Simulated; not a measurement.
**Bi₂Te₂Se: density, localisation and related maps**

The calculation's input:

```
crystal:
  lattice:
    - [2.1310079108, 1.2303379909, 9.7845559803]
    - [-2.1310079108, 1.2303379909, 9.7845559803]
    - [0.0, -2.4606759818, 9.7845559803]
  atoms:
    - { symbol: Bi, position: [0.6051593978, 0.6051593978, 0.6051593978] }
    - { symbol: Bi, position: [0.3948406022, 0.3948406022, 0.3948406022] }
    - { symbol: Te, position: [0.2119527483, 0.2119527483, 0.2119527483] }
    - { symbol: Te, position: [0.7880472517, 0.7880472517, 0.7880472517] }
    - { symbol: Se, position: [0.0, 0.0, 0.0] }
basis:
  ecutwfc: 420
kpoints:
  mp_grid: { grid: [12, 12, 12] }
  band_path:
    path:
      - [[0.0, 0.0, 0.0], [0.5, 0.5, 0.5], [0.82279249, 0.17720751, 0.5]]
      - [[0.5, -0.17720751, 0.17720751], [0.5, 0.0, 0.0], [0.0, 0.0, 0.0], [0.33860376, -0.33860376, 0.0]]
      - [[0.66139624, 0.0, 0.33860376], [0.5, 0.0, 0.5], [0.0, 0.0, 0.0]]
    npoints: 14
hamiltonian:
  xc: lda
scf:
  occupations: { method: gaussian, width: 0.01 }
  n_extra_bands: 12
output:
  forces: true
  stress: true
  eigenvalues: true
  populations: true
  dos: { projected: true, de: 0.02, nscf_kmesh: { grid: [18, 18, 18] } }
  bader: true
  write_density: true
  write_potential: true
  elf: true
  volumetric_format: npy
```

Run with:

```sh
dft run input.yaml --threads 2 --pin off --max-ram 5120MiB --backend cpu --events-out ev --progress --plain --runs-dir out
```

Below, planes, directions and counts refer to the conventional cell (a = 4.26 Å, b = 4.26 Å, c = 29.35 Å, α = 90.00°, β = 90.00°, γ = 120.00°).

Space group R-3m; a structure from a database of computed crystals, not necessarily the ambient phase.

All numbers below come from DFT LDA, scalar-relativistic, plane waves, PAW.

Core electrons are frozen (PAW), and the valence fields are smoothed inside the atomic spheres.

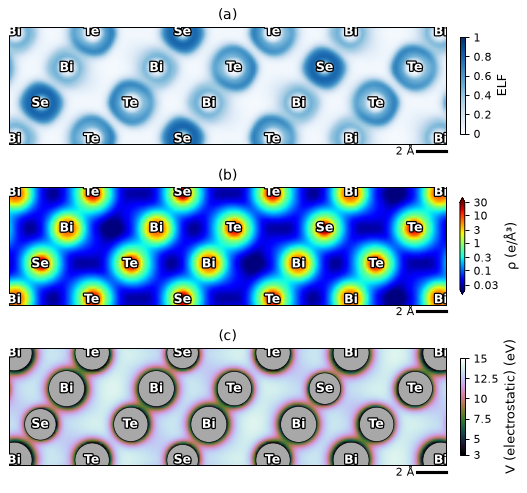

Figure 1. (a) electron localisation function; (b) valence pseudo-density; (c) electrostatic potential energy of an electron on the (110) plane of the conventional cell. Grey discs cover the atomic cores in the potential map.

Question: Interpret the plot.

Answer: Atoms in the plane: Bi, Te and Se.
Bi–Te (3.02 Å): ρ is about 0.31 e/Å³ halfway; the ELF peaks at about 0.65 in the valence shell of Te, 1.3 Å from its nucleus, and drops to about 0.35 between the two atoms.
Bi–Se (3.05 Å): ρ at the midpoint is about 0.23 e/Å³; the ELF is about 0.30 at the midpoint.
Between the atoms the lowest density in this plane is 0.01 e/Å³.
The features right at Bi lie inside the PAW spheres, where the map follows smoothed inner orbitals and isn't to be read closely.
Outside the cores the potential energy rises away from the atoms and is highest about 2.7 Å from the nearest atoms; its zero is arbitrary.

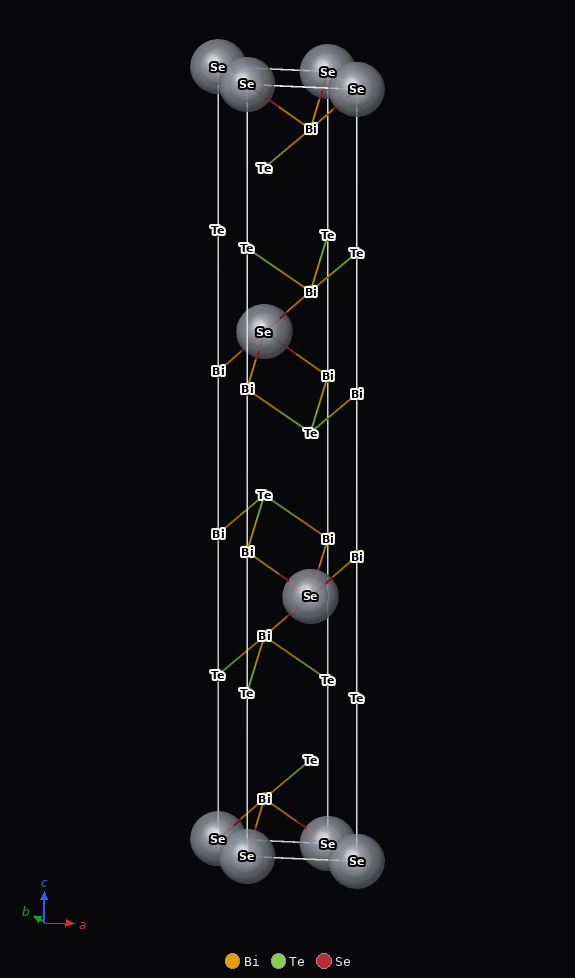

Figure 2. Isosurface of the ELF at 0.75 (grey), seen slightly off an axis. Core shells and regions of very low density are left out. Sticks mark near contacts.

Question: What do the ELF domains correspond to?

Answer: The surface consists of three regions wrapped around Se (the valence shell of each), counted in one cell of 15 atoms. Any copies at cell faces, edges or corners count once.

Question: What Bader charges does the calculation give?

Answer: Electrons move from Bi towards Te and Se. Bader charges: Bi +0.73, Te −0.35 and Se −0.77 e.

The LDA single point behind this (5 atoms in its input) needed 4.2 min of wall time on 2 threads of Arm Neoverse V1, with a peak memory of 2.4 GiB. The host was shared, and the program was a development build.
